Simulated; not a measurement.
**Single-point calculation, with input and output: C₂H₇Ga**

C₂H₇Ga, multiplicity 9, computed with UKS r2SCAN/aug-cc-pVDZ.

Some settings of this run were made unusual or wrong on purpose. The geometry comes from this level: r2SCAN-D4/def2-SVP.

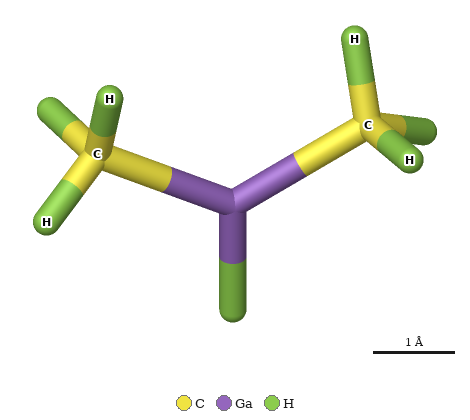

The structure (stick view, seen at a tilt). Sticks mark near contacts. Bond lengths as drawn: C–Ga 1.97 Å, C–H 1.10 to 1.11 Å and Ga–H 1.57 Å.

The input:
```yaml
crystal:
  periodic: [false, false, false]
  atoms:
    - {symbol: C, position_ang: [1.597844, -0.663412, 0.069920]}
    - {symbol: C, position_ang: [-1.355598, 1.069658, -0.061571]}
    - {symbol: Ga, position_ang: [-0.367018, -0.630543, -0.017461]}
    - {symbol: H, position_ang: [1.901109, -0.720023, 1.131192]}
    - {symbol: H, position_ang: [2.054015, 0.247796, -0.347713]}
    - {symbol: H, position_ang: [2.028079, -1.543983, -0.431799]}
    - {symbol: H, position_ang: [-1.641236, 1.285725, -1.106938]}
    - {symbol: H, position_ang: [-0.758264, 1.921705, 0.298078]}
    - {symbol: H, position_ang: [-2.292305, 1.018588, 0.515779]}
    - {symbol: H, position_ang: [-1.166627, -1.985530, -0.049487]}
basis:
  gaussian: {orbitals: aug-cc-pVDZ}
magnetization: {spin_polarized: true, initial_magnetization: 8}
hamiltonian: {xc: {name: r2SCAN}}
scf: {omitted_lower_state_checks: [starts]}
output: {forces: true}
```

Hardware: 2 threads of Intel Xeon, 54 GiB of memory available, shared host.

Run as:
```bash
dft run in.yaml --threads 2 --pin off --events-out ev --progress --plain --max-ram 4352MiB
```

The program's output:
```
Functional definition: r2SCAN
  name "r2SCAN"
  cite "Furness, Kaplan, Ning, Perdew & Sun, J. Phys. Chem. Lett. 11, 8208 (2020) doi:10.1021/acs.jpclett.0c02405"
  cite "Furness, Kaplan, Ning, Perdew & Sun, J. Phys. Chem. Lett. 11, 9248 (2020) doi:10.1021/acs.jpclett.0c03077"
  parent r2scan
  parameter k0 = 0.174
  parameter k1 = 0.065
  parameter a1 = 4.9479
  exchange = r2scan_x(k0 = k0, k1 = k1, a1 = a1)
  correlation = r2scan_c
these checks for a lower state are left out or cut short: starts
1364 factors; their error is unknown
mean field evaluation 1: about -54525.4969 eV, gradient 3.6e1 eV
mean field evaluation 2: about -54506.9196 eV, gradient 5.7e1 eV
mean field evaluation 4: about -54511.7260 eV, gradient 4.4e1 eV
mean field evaluation 8: about -54532.2247 eV, gradient 8.7e0 eV
mean field evaluation 16: about -54532.9933 eV, gradient 8.5e-3 eV
mean field -54532.99332863 eV, -2004.0505410368 hartree, gradient 2.2e-6 eV, S^2 20.009840; 0 other end points of the search recorded, 0 dependent functions left out
the calculation of the forces begins
reference -54532.99337524 eV, -2004.0505427497 hartree; 29, 21 occupied and 116, 124 virtual orbitals, 1364 factors
Total energy: -54532.99337524 eV, -2004.0505427497 hartree
Atom 0 at     1.597844    -0.663412     0.069920 Å, force     6.777046     0.591210    -2.132813 eV/Å
Atom 1 at    -1.355598     1.069658    -0.061571 Å, force    -2.345115     6.413100     2.138826 eV/Å
Atom 2 at    -0.367018    -0.630543    -0.017461 Å, force    -0.414385    -0.734034    -0.017259 eV/Å
Atom 3 at     1.901109    -0.720023     1.131192 Å, force     0.544340    -0.259381     2.531358 eV/Å
Atom 4 at     2.054015     0.247796    -0.347713 Å, force    -0.409266     1.882909     0.009022 eV/Å
Atom 5 at     2.028079    -1.543983    -0.431799 Å, force    -0.556857    -1.918879    -0.007893 eV/Å
Atom 6 at    -1.641236     1.285725    -1.106938 Å, force    -0.802870     0.199948    -2.430136 eV/Å
Atom 7 at    -0.758264     1.921705     0.298078 Å, force     1.794258     0.447832    -0.092227 eV/Å
Atom 8 at    -2.292305     1.018588     0.515779 Å, force    -1.504381    -1.391052     0.130440 eV/Å
Atom 9 at    -1.166627    -1.985530    -0.049487 Å, force    -3.082771    -5.231652    -0.129318 eV/Å
Dipole moment:     0.079014     0.137759     0.002895 e Å
Checks for a lower state left out: starts
```

Outcome:

```json
{"quantity": "outcome", "value": "converged"}
{"quantity": "total energy", "value": "−54532.9934 eV"}
{"quantity": "⟨S²⟩", "value": "20.010"}
{"quantity": "SCF solution under orbital rotations", "value": "stable"}
{"quantity": "largest force (length of the vector)", "value": "7.156 eV/Å"}
{"quantity": "dipole moment", "value": "0.76 D"}
{"quantity": "wall time", "value": "14 s (CPU time 26 s)"}
{"quantity": "peak memory", "value": "0.45 GiB"}
```

Diagnosis:

The input was spoiled on purpose: spin. The program still converged; that alone doesn't make its numbers results for the intended system.
